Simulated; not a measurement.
# AlH₃ (triplet): trial inputs and their diagnosis at scale of all distances = 2.422

3 inputs are run for AlH₃ (triplet) as typed; the log has to tell whether the result can be used and what must change.

Method: the settings change from run to run; program: unnamed code, Gaussian basis.

19 further runs of the same task are left out: 14 that didn't finish, 5 set aside as unsound or not needed.

### Step 1. What is computed

The geometry derives from a PBE0/def2-TZVP stationary point (not a proven minimum). All distances are scaled together.

4 atoms, charge 0, spin multiplicity 3.

Atoms are counted from 1 here; the program's logs count them from 0.

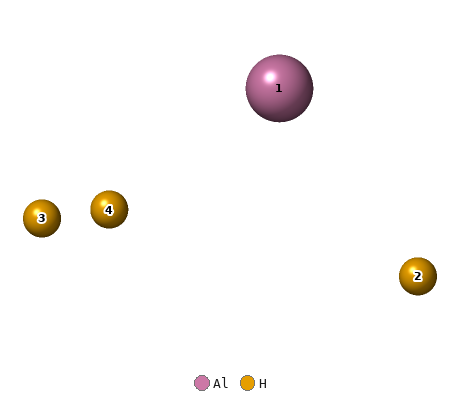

The structure; aluminium pink, hydrogen amber; atoms are numbered from 1 in the order of the file.

Coordinates:

```xyz
4

Al    0.0000    0.1802   -0.2316
H     0.0000   -3.3240   -1.8261
H     1.0188   -0.7503    4.0132
H    -1.0188   -0.7503    4.0132
```

### Step 2. Attempt 1

File in.yaml:

```yaml
crystal:
  periodic: [false, false, false]
  atoms:
    - {symbol: Al, position_ang: [0.000000, 0.180228, -0.231623]}
    - {symbol: H, position_ang: [0.000000, -3.323975, -1.826144]}
    - {symbol: H, position_ang: [1.018814, -0.750271, 4.013232]}
    - {symbol: H, position_ang: [-1.018814, -0.750271, 4.013232]}
basis:
  gaussian: {orbitals: cc-pVDZ}
magnetization: {spin_polarized: false, initial_magnetization: 2}
correlation: {method: ccsd_t, frozen_orbitals: {Al: 0}}
```

Run with:

```console
dft run in.yaml --threads 1 --pin off --events-out ev --progress --plain --max-ram 2393MiB
```

The log of the run:

```text
Functional definition: HF
  name "HF"
  cite "Fock, Z. Phys. 61, 126 (1930) doi:10.1007/BF01340294"
  parent pbe
  exchange = exact_x
  correlation = 0
Error: "frozen_orbitals" has no count for H
```

It took 0.03 s on 1 thread of Arm Neoverse V1, shared host.

**Diagnosis.** The run was refused. The frozen-orbital counts are incomplete or too large. Fix: leave frozen_orbitals out, or give each element a count that its core has.

### Step 3. Attempt 2

File in.yaml:

```yaml
crystal:
  periodic: [false, false, false]
  atoms:
    - {symbol: Al, position_ang: [0.000000, 0.180228, -0.231623]}
    - {symbol: H, position_ang: [0.000000, -3.323975, -1.826144]}
    - {symbol: H, position_ang: [1.018814, -0.750271, 4.013232]}
    - {symbol: H, position_ang: [-1.018814, -0.750271, 4.013232]}
basis:
  gaussian: {orbitals: "6-31++G**"}
magnetization: {spin_polarized: false, initial_magnetization: 2}
correlation: {active_space: {window: {electrons: 4, orbitals: 4}, places: [1, 2]}}
```

Launched as before.

The log of the run:

```text
Error: invalid value for `correlation.active_space`: name one of window, places and ras
```

It took 0.03 s on 1 thread of Arm Neoverse V1, shared host.

What is wrong: The run was refused. The active space is defined twice. Cure: keep one definition.

### Step 4. Attempt 3

File in.yaml:

```yaml
crystal:
  periodic: [false, false, false]
  atoms:
    - {symbol: Al, position_ang: [0.000000, 0.340577, -0.437698]}
    - {symbol: H, position_ang: [0.000000, -6.281316, -3.450864]}
    - {symbol: H, position_ang: [1.925253, -1.417787, 7.583805]}
    - {symbol: H, position_ang: [-1.925253, -1.417787, 7.583805]}
basis:
  gaussian: {orbitals: 6-31G}
magnetization: {spin_polarized: false, initial_magnetization: 2}
correlation: {method: ccsdt_q_b, electrons: outside_noble_gas, diis_vectors: 2}
```

Same command.

The log of the run, cut to the lines that bear on the results:

```text
Functional definition: HF
  name "HF"
  cite "Fock, Z. Phys. 61, 126 (1930) doi:10.1007/BF01340294"
  parent pbe
[...]
344 factors; integrals over basis functions are off by at most 4.6e-8 eV
[...]
mean field -6617.70538572 eV, -243.1961872833 hartree, gradient 8.3e-6 eV, S^2 2.000000; 29 other end points of the search recorded, 0 dependent functions left out
[...]
determinant -6617.70538572 eV, -243.1961872833 hartree, with singles and doubles -6621.37377568 eV, -243.3309981280 hartree
determinant -6617.52537259 eV, -243.1895719230 hartree, with singles and doubles -6621.32479060 eV, -243.3291979593 hartree
determinant -6616.28703470 eV, -243.1440638447 hartree, with no singles and doubles
determinant -6616.27331954 eV, -243.1435598218 hartree, with no singles and doubles
determinant -6616.08661279 eV, -243.1366984754 hartree, with no singles and doubles
[...]
determinant -6615.39032227 eV, -243.1111102707 hartree, with singles and doubles -6621.29492110 eV, -243.3281002755 hartree
determinant -6615.39032227 eV, -243.1111102707 hartree, with singles and doubles -6622.65748182 eV, -243.3781734583 hartree
unrestricted determinant -6621.86131894 eV, -243.3489150122 hartree, S^2 2.9998
5 core orbitals not correlated: weight in the atoms' cores, before any rotation towards them, 1.000 or more for the frozen orbitals, at most 0.000 for the correlated occupied ones
reference -6615.82546434 eV, -243.1271014470 hartree; 4, 2 occupied and 10, 12 virtual orbitals, 344 factors
second order -5.17670933 eV of doubles, -0.00021431 eV of singles
cycle   1  -2.59129543 eV  change    -1.2e0 eV  update   1.7e-1
[...]
cycle  25  -6.83630639 eV  change   -4.0e-8 eV  update   3.1e-8
perturbative correction -0.00000070 eV, -0.0000000257 hartree
WARN: these amplitudes may be one of several solutions (largest doubles amplitude 0.97, level shift 13.72 eV)
Total energy: -6622.66177143 eV, -243.3783310987 hartree
```

Wall time 8.5 s (1 thread of Arm Neoverse V1, shared host).

Diagnosis: The run converged, which proves nothing about the input. The coordinates are scaled by the bohr-ångström factor. The shortest distance is 3.85 Å, against 2.04 Å in the geometry of step 1. Its energy belongs to another geometry. To mend it, restore the coordinates in ångström.

### Step 5. How the runs ended

| attempt | level | ended | cause | time |
| --- | --- | --- | --- | --- |
| 1 | CCSD(T) on ROHF/cc-pVDZ | refused | the frozen-orbital counts are incomplete or too large | 0.03 s |
| 2 | CASSCF(4,4)/6-31++G** | refused | the active space is defined twice | 0.03 s |
| 3 | CCSDT(Q)/B on ROHF/6-31G | converged | the coordinates are scaled by the bohr-ångström factor | 8.5 s |

2 refused, 1 converged. The input that converges on a wrong geometry or spin is the dangerous one: no error points at it, so geometry and ⟨S²⟩ have to be checked.
